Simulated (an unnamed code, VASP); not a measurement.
# Cross-check of SnAs between VASP and the unnamed code

One calculation is typed for both programs; each brings its own data sets and cutoff. How far apart do they land?

Program: the unnamed code. Level of theory: plane waves, with VASP 6.6.1 beside it; relaxation of cell and atoms at PBEsol. Results are calculated unless marked as measured.

The database entry behind the starting cell differs from later determinations by our own check (an axis about 0.7 % short against later determinations), so it need not match the best structure at ambient conditions.

### 1. The structure

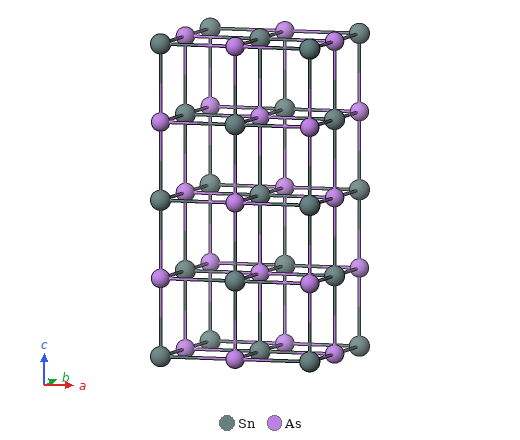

The cell as given, slightly off an axis (tin teal, arsenic purple). 1×1×2 cells are drawn. This picture shows the conventional cell, with its axes. Some periodic images of atoms are drawn too.

### 2. The unnamed code: relaxation of cell and atoms, PBEsol

The unnamed code runs on its default PAW (the set named soft_2) files.

The relaxed volume is the usual yardstick between codes: its relative difference is about their pressure difference at one cell divided by the bulk modulus.

Input file input.yaml:

```yaml
crystal:
  lattice:
    - [0.0, 2.8405, 2.8405]
    - [2.8405, 0.0, 2.8405]
    - [2.8405, 2.8405, 0.0]
  atoms:
    - { symbol: Sn, position: [0.0, 0.0, 0.0] }
    - { symbol: As, position: [0.5, 0.5, 0.5] }
hamiltonian:
  xc: pbesol
  pseudopotentials: { kind: paw }
kpoints:
  mp_grid: { grid: [12, 12, 12] }
scf:
  occupations: { method: methfessel_paxton, width: 0.15 }
relax:
  f_tol: 0.01
  max_steps: 60
  cell: { stress_tol: 0.05 }
output:
  forces: true
  stress: true
```

Launch:

```console
$ dft run input.yaml --threads 4 --pin off --max-ram 9216MiB --backend cpu --events-out ev --progress --plain --runs-dir out
```

Numbers of over 12 decimals in the logs are rounded to 6 here.

Output:

```text
Engine: dft, x86_64-unknown-linux-gnu
Pseudopotentials: kind: paw
Pseudopotential: Sn, paw, valence charge 14, recommended cutoff 420 eV (normal), Sn.paw
Pseudopotential: As, paw, valence charge 15, recommended cutoff 420 eV (normal), As.paw
Functional definition: PBEsol
  exchange = pbesol_x
  correlation = pbesol_c
Crystal: 2 atoms, lattice volume = 45.837 Å³
Basis set: ecut = 420 eV, 893 PW (Γ), exchange–correlation on 54×54×54 points (8 copies of the dense FFT grid, shifted against one another)
Bands: 19, of which v1, the nominal top of the filled ones, is band 15 counted from 1 (14 counted from 0)
Symmetry: 48 space group operations
Space group: Fm-3m (ITA 225), of the structure as read, at distance tolerance 3.6e-5 Å
k-points: 72 of 1728
Non-local potential: Sn, projectors of the file, l = 0: 2, l = 1: 2, l = 2: 2, l = 3: 2
Non-local potential: As, projectors of the file, l = 0: 2, l = 1: 2, l = 2: 3, l = 3: 1
PAW form: soft (Blöchl's): semilocal exchange-correlation on the pseudo side does not see the compensation charge
PAW frozen core: Sn, regenerated for the run's functional, and the local potential with it (the file was generated under x = pbe(κ = 0.804, μ = 0.219515), c = pbe(β = 0.066725))
PAW frozen core: As, regenerated for the run's functional, and the local potential with it (the file was generated under x = pbe(κ = 0.804, μ = 0.219515), c = pbe(β = 0.066725))
PAW one-centre angular grid: Sn, 590 points (default); XC on 64 Gauss nodes
PAW one-centre angular grid: As, 590 points (default); XC on 64 Gauss nodes
Initial density: superposition of atomic densities (neutral atoms: chi_scale 0, normalization atom), corrected by the library's trained network
Initial wavefunctions: pseudopotential atomic-orbital guess
Functional: x = pbesol(κ = 0.804, μ = 0.123457), c = pbesol(β = 0.046)
SCF iter   1: F=—  HF=-10762.987809 eV  |F-HF|=—  |Δ(HF+E_count)|=         —  Δρ=2.82e-3  dr2=4.95e-3  ethr=1.77e-3  ⟨swp⟩=5.2  Hψ=6371  notcnv=0
preconditioner: auto → none  [insulator: Δε(μ)=0.126 eV  Ē_g=18.410 eV  σ=0.150 eV  W_gap=0.64  n_scr=14 (ndim 8)  ℏωp=23.9 eV  f_vac=0.000  D(μ)=0.34/eV (n_scr^D=0)  ε∞_Penn≈2.7]
SCF iter   2: F=—  HF=-10762.984781 eV  |F-HF|=—  |Δ(HF+E_count)|=   3.03e-3  S|Δr|=    0.00e0  Δρ=1.03e-3  dr2=3.67e-4  ethr=1.71e-5  ⟨swp⟩=2.7  Hψ=2744  notcnv=0
SCF iter   3: F=—  HF=-10762.984668 eV  |F-HF|=—  |Δ(HF+E_count)|=   1.13e-4  S|Δr|=    0.00e0  Δρ=3.66e-4  dr2=6.18e-5  ethr=1.27e-6  ⟨swp⟩=2.5  Hψ=2318  notcnv=0
SCF iter   4: F=—  HF=-10762.984676 eV  |F-HF|=—  |Δ(HF+E_count)|=   8.06e-6  S|Δr|=    0.00e0  Δρ=1.39e-4  dr2=4.69e-6  ethr=2.13e-7  ⟨swp⟩=2.0  Hψ=1560  notcnv=0
SCF iter   5: F=—  HF=-10762.984678 eV  |F-HF|=—  |Δ(HF+E_count)|=   2.56e-6  S|Δr|=    0.00e0  Δρ=1.98e-5  dr2=1.22e-7  ethr=1.62e-8  ⟨swp⟩=2.0  Hψ=1943  notcnv=0
SCF iter   6: F=-10762.984678 eV  HF=-10762.984678 eV  |F-HF|=2.75e-9  |Δ(HF+E_count)|=   5.10e-8  S|Δr|=    0.00e0  Δρ=3.62e-6  dr2=3.67e-9  ethr=3.45e-10  ⟨swp⟩=4.1  Hψ=4307  notcnv=0
SCF 1 converged in 6 iterations: F = -10762.984678 eV  dr2 = 3.67e-9
  greatest PAW one-centre occupation: 0.999 electrons in one spin orbital (limit 2), on the As atom at site 1 (counted from 0), in its partial waves of l = 2
relax step   1: F+E_penalty+E_count = -10762.98467823 eV  Δ(F+E_penalty+E_count) = +0.000e0 eV  max|allowed force component| = 1.315e-30 eV/Å  Δτ_max = 0.0000 Å  P = +1.234 GPa  Ω = 45.837 Å³  (6 SCF iters, dr2 threshold 1.00e-7 eV, accepted)
[...]
relax step   2: F+E_penalty+E_count = -10762.98443546 eV  Δ(F+E_penalty+E_count) = +2.428e-4 eV  max|allowed force component| = 1.150e-30 eV/Å  Δτ_max = 0.0000 Å  P = -1.129 GPa  Ω = 47.339 Å³  energy of the carried Pulay correction = -3.778e-4 eV  (4 SCF iters, dr2 threshold 2.00e-7 eV, accepted)
[...]
relax step   3: F+E_penalty+E_count = -10762.98731338 eV  Δ(F+E_penalty+E_count) = -2.878e-3 eV  max|allowed force component| = 1.578e-30 eV/Å  Δτ_max = 0.0000 Å  P = -0.037 GPa  Ω = 46.609 Å³  energy of the carried Pulay correction = -1.957e-4 eV  (4 SCF iters, dr2 threshold 2.00e-7 eV, accepted)
[...]
relax step   4: F+E_penalty+E_count = -10762.98749888 eV  Δ(F+E_penalty+E_count) = -1.855e-4 eV  max|allowed force component| = 1.972e-30 eV/Å  Δτ_max = 0.0000 Å  P = -0.038 GPa  Ω = 46.609 Å³  stress off target by 3.83e-2 GPa  SCF on the basis re-selected at this cell (its energy is not comparable with the rows above)  (5 SCF iters)
basis re-selected at this cell: Δ(F+E_penalty+E_count) = -1.855e-4 eV, ΔP = -0.001 GPa vs the last step (what re-selecting the basis moved, of the pressure what is left beyond the Pulay correction that the steps carried, after the strain that the cell walked since its last selection, with what the two solves' SCF thresholds leave and, on support functions, any second-order correction that the steps lacked; it is no measure of the basis error at this ecutwfc). The dense FFT grid was sized anew with the basis: this SCF ran on 30×30×30 points, the steps before it on 27×27×27, so part of this shift can come from that change (see relax.cell in the input reference). [rest of the remark cut]
SCF converged after 5 iterations
Stability not checked: this state was not tested for a lower state beside it, because cold or Methfessel-Paxton smearing, or corrected tetrahedra, fill the levels in a way that the test cannot read (fill_not_monotonic; see scf.lower_state_search)
Free energy (F): -10762.987499 eV
Harris-Foulkes:  -10762.987499 eV  (|F-HF|=3.64e-12)
Internal energy: -10762.988074 eV  (E = F + TS)
E sigma→0 (E₀):  -10762.987643 eV
Entropy (-TS):   0.000575 eV (0.288 meV/atom)
Fermi energy:    11.075372 eV
--- Per-component energies (eV) ---
  E_band       = -298.911446
  E_kinetic    = 290.530982
  E_local      = -2469.593853  (includes V_loc(G=0)·N_el)
  E_nonlocal   = -698.790503
  E_hartree    = 1439.584701
  E_xc         = -458.410977
  E_vxc        = -176.785579  (∫ρ·V_xc dr)
  E_paw        = -5858.036127  (= ΣΔE_a)
  E_vpaw       = -123.441952  (= ΣTr[D̂ρ^β])
  E_aug_tail   = 0.000009  (compensation charges beyond the density's cutoff)
  E_ewald      = -3009.523574
  E_core_change = 1.251268  (= ΣΔE_core)
  E_smearing   = 0.000575  (= −TS)
  E_closure    = 0.000000  (closes the sum)
  Σ components = -10762.987499   (vs F -10762.987499, Δ=0.00e0)
--- Forces (eV/Å), atoms counted from 1 ---
  atom   1  Sn    -0.00000000     0.00000000     0.00000000
  atom   2  As     0.00000000    -0.00000000     0.00000000
  max |Σ_I F_I| component: 1.58e-30 eV/Å
--- Stress (GPa, compression-positive) ---
       -0.038334      -0.000000      -0.000000
       -0.000000      -0.038334      -0.000000
       -0.000000      -0.000000      -0.038334
  P = ⅓ Tr σ = -0.0383 GPa (-0.383 kbar)
--- Relaxed structure (3 steps of the walk, 3 accepted, 1 SCFs on fresh bases) ---
  F+E_penalty+E_count = -10762.98749888 eV   max|allowed force component| = 1.972e-30 eV/Å   (the final SCF, on the basis selected at the relaxed cell)
  cell:  # Å, volume = 46.6089 Å³
    - [0, 2.856360, 2.856360]
    - [2.856360, 0, 2.856360]
    - [2.856360, 2.856360, 0]
  atoms:
    - { symbol: Sn, position: [0, 0, 0] }
    - { symbol: As, position: [0.5, 0.5, 0.5] }
```

Elapsed: 1.7 s, on 4 threads of Intel Xeon 6975P-C (Granite Rapids), shared host; peak memory 0.47 GiB.

### 3. VASP: relaxation of cell and atoms, PBEsol

The same cell, functional, mesh and smearing now go to VASP, with its own data sets and cutoff.

Lines of VASP's logs that name or quote its potential files are left out.

Input file INCAR:

```
SYSTEM = SnAs
PREC = Accurate
ENCUT = 450
EDIFF = 1E-07
NELM = 100
ISMEAR = 1
SIGMA = 0.15
LREAL = .FALSE.
ALGO = Normal
GGA = PS
NBANDS = 15
LORBIT = 11
LWAVE = .FALSE.
LCHARG = .FALSE.
KPAR = 2
IBRION = 2
NSW = 50
ISIF = 3
EDIFFG = -0.002
```

Input file POSCAR:

```
SnAs
1.0
    0.0000000000      2.8405000000      2.8405000000
    2.8405000000      0.0000000000      2.8405000000
    2.8405000000      2.8405000000      0.0000000000
Sn As
1 1
Direct
    0.0000000000      0.0000000000      0.0000000000
    0.5000000000      0.5000000000      0.5000000000
```

Input file KPOINTS:

```
Automatic mesh
0
Gamma
12 12 12
0 0 0
```

Potentials, in the order of the species: Sn_d and As (PBE family, release 64).

Launch:

```console
$ mpirun -np 2 vasp_std
```

Output:

```text
[banner, memory and clock lines left out]
running    2 mpi-ranks, on    1 nodes
 distrk:  each k-point on    1 cores,    2 groups
 distr:  one band on    1 cores,    1 groups

 POSCAR found type information on POSCAR SnAs
 POSCAR found :  2 types and       2 ions
|                                                                             |
|               ----> ADVICE to this user running VASP <----                  |
|                                                                             |
|     You enforced a specific xc type in the INCAR file but a different       |
|     [... a line on the potential file left out ...]
|     I HOPE YOU KNOW WHAT YOU ARE DOING!                                     |
|                                                                             |

 LDA part: xc-table for (Slater+PW92), standard interpolation
 POSCAR, INCAR and KPOINTS ok, starting setup
 FFT: planning ... GRIDC
 FFT: planning ... GRID_SOFT
 FFT: planning ... GRID
 WAVECAR not read
 entering main loop
       N       E                     dE             d eps       ncg     rms          rms(c)
DAV:   1     0.108345137794E+03    0.10835E+03   -0.85708E+03  2223   0.144E+03
DAV:   2    -0.141115087685E+01   -0.10976E+03   -0.10686E+03  2321   0.347E+02
DAV:   3    -0.948870548348E+01   -0.80776E+01   -0.80414E+01  2783   0.835E+01
DAV:   4    -0.965525672471E+01   -0.16655E+00   -0.16652E+00  2482   0.131E+01
DAV:   5    -0.966100527760E+01   -0.57486E-02   -0.57485E-02  3170   0.228E+00    0.283E+00
DAV:   6    -0.955782768359E+01    0.10318E+00   -0.18895E-01  3249   0.490E+00    0.167E+00
DAV:   7    -0.954799014417E+01    0.98375E-02   -0.48121E-02  2914   0.185E+00    0.535E-01
DAV:   8    -0.954690864285E+01    0.10815E-02   -0.41436E-03  2713   0.740E-01    0.669E-02
DAV:   9    -0.954690313816E+01    0.55047E-05   -0.31450E-04  2892   0.215E-01    0.580E-02
DAV:  10    -0.954690273632E+01    0.40185E-06   -0.24029E-05  2524   0.360E-02    0.342E-02
DAV:  11    -0.954690047728E+01    0.22590E-05   -0.82173E-06  3307   0.290E-02    0.544E-03
DAV:  12    -0.954690013823E+01    0.33905E-06   -0.95927E-07  2762   0.104E-02    0.312E-03
DAV:  13    -0.954690011655E+01    0.21676E-07   -0.18425E-08  1647   0.133E-03
   1 F= -.95469001E+01 E0= -.95470826E+01  d E =-.954690E+01
 curvature:   0.00 expect dE= 0.000E+00 dE for cont linesearch  0.000E+00
 trial: gam= 0.00000 g(F)=  0.000E+00 g(S)=  0.111E-01 ort = 0.000E+00 (trialstep = 0.100E+01)
 search vector abs. value=  0.111E-01
 bond charge predicted
       N       E                     dE             d eps       ncg     rms          rms(c)
DAV:   1    -0.967166903840E+01   -0.12477E+00   -0.26990E+00  2706   0.289E+01    0.190E+00
DAV:   2    -0.957500615492E+01    0.96663E-01   -0.15463E-01  2678   0.706E+00    0.866E-01
DAV:   3    -0.955023766906E+01    0.24768E-01   -0.70952E-02  2747   0.442E+00    0.117E-01
DAV:   4    -0.954964643907E+01    0.59123E-03   -0.28051E-03  2531   0.610E-01    0.582E-02
DAV:   5    -0.954936794592E+01    0.27849E-03   -0.18604E-04  3351   0.131E-01    0.188E-02
DAV:   6    -0.954934888191E+01    0.19064E-04   -0.54873E-05  2839   0.127E-01    0.615E-03
DAV:   7    -0.954934803709E+01    0.84482E-06   -0.29420E-06  2758   0.182E-02    0.257E-03
DAV:   8    -0.954934806535E+01   -0.28263E-07   -0.27355E-07  2327   0.549E-03
   2 F= -.95493481E+01 E0= -.95495268E+01  d E =-.244795E-02
 trial-energy change:   -0.002448  1 .order   -0.002576   -0.011128    0.005976
 step:   0.6403(harm=  0.6506)  dis= 0.00000  next Energy=    -9.550429 (dE=-0.353E-02)
 bond charge predicted
       N       E                     dE             d eps       ncg     rms          rms(c)
DAV:   1    -0.956639928407E+01   -0.17051E-01   -0.33666E-01  2713   0.972E+00    0.691E-01
DAV:   2    -0.955367854730E+01    0.12721E-01   -0.20632E-02  2685   0.265E+00    0.311E-01
DAV:   3    -0.955054422508E+01    0.31343E-02   -0.85817E-03  2738   0.157E+00    0.442E-02
DAV:   4    -0.955047479495E+01    0.69430E-04   -0.33845E-04  2356   0.202E-01    0.221E-02
DAV:   5    -0.955044548421E+01    0.29311E-04   -0.24210E-05  3254   0.466E-02    0.498E-03
DAV:   6    -0.955044500953E+01    0.47468E-06   -0.30917E-06  2755   0.283E-02    0.229E-03
DAV:   7    -0.955044511321E+01   -0.10367E-06   -0.27532E-07  2384   0.471E-03    0.757E-04
DAV:   8    -0.955044490930E+01    0.20390E-06   -0.23988E-08  1262   0.132E-03    0.280E-04
DAV:   9    -0.955044486191E+01    0.47392E-07   -0.58468E-09  1199   0.603E-04
   3 F= -.95504449E+01 E0= -.95506363E+01  d E =-.354475E-02
 curvature:  -0.33 expect dE=-0.865E-08 dE for cont linesearch -0.865E-08
 trial: gam= 0.00000 g(F)=  0.602E-61 g(S)=  0.266E-07 ort =-0.172E-04 (trialstep = 0.928E+00)
 search vector abs. value=  0.267E-07
 reached required accuracy - stopping structural energy minimisation
```

Parts of OUTCAR (step 3):

```text
ion  position               nearest neighbor table
   1  0.000  0.000  0.000-   2 2.84   2 2.84   2 2.84   2 2.84   2 2.84   2 2.84
   2  0.500  0.500  0.500-   1 2.84   1 2.84   1 2.84   1 2.84   1 2.84   1 2.84

  LATTYP: Found a face centered cubic cell.
 ALAT       =     5.6810000000

 Subroutine GETGRP returns: Found 48 space group operations
 (whereof 48 operations were pure point group operations)

The static configuration has the point symmetry O_h .

 Found     72 irreducible k-points:

   k-points           NKPTS =     72   k-points in BZ     NKDIM =     72   number of bands    NBANDS=     15

   dimension x,y,z NGX =    28 NGY =   28 NGZ =   28
   dimension x,y,z NGXF=    56 NGYF=   56 NGZF=   56

   ENCUT  =  450.0 eV  33.07 Ry    5.75 a.u.   6.95  6.95  6.95*2*pi/ulx,y,z

   NELECT =      19.0000    total number of electrons

 k-points in reciprocal lattice and weights: Automatic mesh
   0.00000000  0.00000000  0.00000000       0.001
   0.08333333  0.00000000  0.00000000       0.005
   0.16666667  0.00000000  0.00000000       0.005
   0.25000000  0.00000000  0.00000000       0.005
   0.33333333  0.00000000  0.00000000       0.005
   0.41666667  0.00000000  0.00000000       0.005
   0.50000000  0.00000000  0.00000000       0.002
   0.08333333  0.08333333  0.00000000       0.003
   0.16666667  0.08333333  0.00000000       0.014
[...]
-0.33333333  0.50000000  0.16666667       0.007
  -0.25000000  0.50000000  0.25000000       0.003

 average (electrostatic) potential at core
       1 -99.9064       2 -47.4371

 E-fermi :   7.0075

 k-point     1 :       0.0000    0.0000    0.0000
  band No.  band energies     occupation
    ...
      6      -6.2572      2.00000
      7       4.3159      2.00000
      8       5.8738      2.00000
      9       5.8738      2.00000
     10       5.8738      2.00000
     11      12.4491      0.00000
     12      12.4491      0.00000
     13      12.4491      0.00000
     14      12.9626      0.00000
     15      12.9626      0.00000

 k-point     2 :       0.0833    0.0000    0.0000
  band No.  band energies     occupation
    ...
      6      -6.1734      2.00000
      7       3.5859      2.00000
      8       5.8824      2.00000
      9       5.8824      2.00000
     10       6.4397      2.00000
     11      11.8879      0.00000
     12      11.9007      0.00000
     13      11.9007      0.00000
     14      12.9813      0.00000
     15      13.1797      0.00000

 k-point     3 :       0.1667    0.0000    0.0000
  band No.  band energies     occupation
    ...
      5     -14.4789      2.00000
      6      -5.9248      2.00000
      7       2.3452      2.00000
      8       5.9166      2.00000
      9       5.9166      2.00000
     10       7.1672     -0.06119
     11      10.9182      0.00000
     12      10.9182      0.00000
     13      11.0748      0.00000
     14      13.0216      0.00000
    ...

  Total       -0.0006064     -0.0006064     -0.0006064      0.0000000      0.0000000      0.0000000
  in kB       -0.0208154     -0.0208154     -0.0208154      0.0000000      0.0000000      0.0000000
  external PRESSURE =      -0.0208154 kB  Pullay stress =       0.0000000 kB

  energy-cutoff  :      450.00
  volume of cell :       46.67
      direct lattice vectors                 reciprocal lattice vectors
     0.000000000  2.857702919  2.857702919    -0.174965703  0.174965703  0.174965703
     2.857702919  0.000000000  2.857702919     0.174965703 -0.174965703  0.174965703
     2.857702919  2.857702919 -0.000000000     0.174965703  0.174965703 -0.174965703

 POSITION                                       TOTAL-FORCE (eV/Angst)
 -----------------------------------------------------------------------------------
      0.00000      0.00000      0.00000         0.000000      0.000000      0.000000
      2.85770      2.85770      2.85770        -0.000000     -0.000000     -0.000000
 -----------------------------------------------------------------------------------
    total drift:                               -0.000000      0.000000      0.000000

  FREE ENERGIE OF THE ION-ELECTRON SYSTEM (eV)
  ---------------------------------------------------
  free  energy   TOTEN  =        -9.5504448619 eV

  energy  without entropy=       -9.5510192997  energy(sigma->0) =       -9.55063634

 reached required accuracy - stopping structural energy minimisation

 total charge
# of ion       s       p       d       tot
------------------------------------------
    1        1.224   0.948  10.017  12.189
    2        1.267   1.442   0.034   2.743
--------------------------------------------------
tot          2.492   2.390  10.050  14.932

[... 3 further parts left out ...]
```

### 4. Comparison

Known differences besides the PAW data sets themselves: both relaxations stop at a tolerance, which leaves soft axes loose, and VASP keeps its plane-wave basis; the data sets hold 29 valence electrons in the unnamed code (default PAW (the set named soft_2) files) and 19 in VASP; the cutoff is 420 eV in the unnamed code and 450 eV in VASP; the unnamed code makes its cores anew for this functional, VASP keeps those of its PBE data sets; VASP leaves aspherical gradient terms in its spheres out (LASPH is not set), the unnamed code keeps them; the unnamed code adds a Pulay correction to the stress that steers its cell, VASP none. Total energies have different zeros and are not compared.

Both answers:

```tsv
quantity	unnamed code	VASP	difference
volume (Å³)	46.61	46.67	-0.14 %
edge a after relaxation, in the typed setting (Å)	4.040	4.041	-0.05 %
```

The walks stopped with -0.04 GPa left in the unnamed code and 0.00 GPa in VASP; each walk ends within a tolerance, so the volume difference is uncertain by about these residues over the bulk modulus, most in soft cells.

### 5. Results

| Property | Result |
| --- | --- |
| difference in volume (relaxation of cell and atoms, PBEsol) | -0.14 % |

In words: The difference in volume is -0.14 % (relaxation of cell and atoms, PBEsol), within the 1.2 % picked in this series as the mark of a large difference, as far as the stopping tolerances let one tell. How closely two codes agree says nothing of how well the functional describes the real material.

[Lines on the potential files, build, host, timing and source positions are cut from VASP's logs without a mark.]

[Logs are printed without paths, hosts, clocks, repeated set-up lines and the standing remarks that a program may print on its own settings, such as how far it seeks lower states.]

[Hosts, paths, dates, database ids (printed as entryN), source tags and the programs' standing remarks are cut or masked in the printed files.]
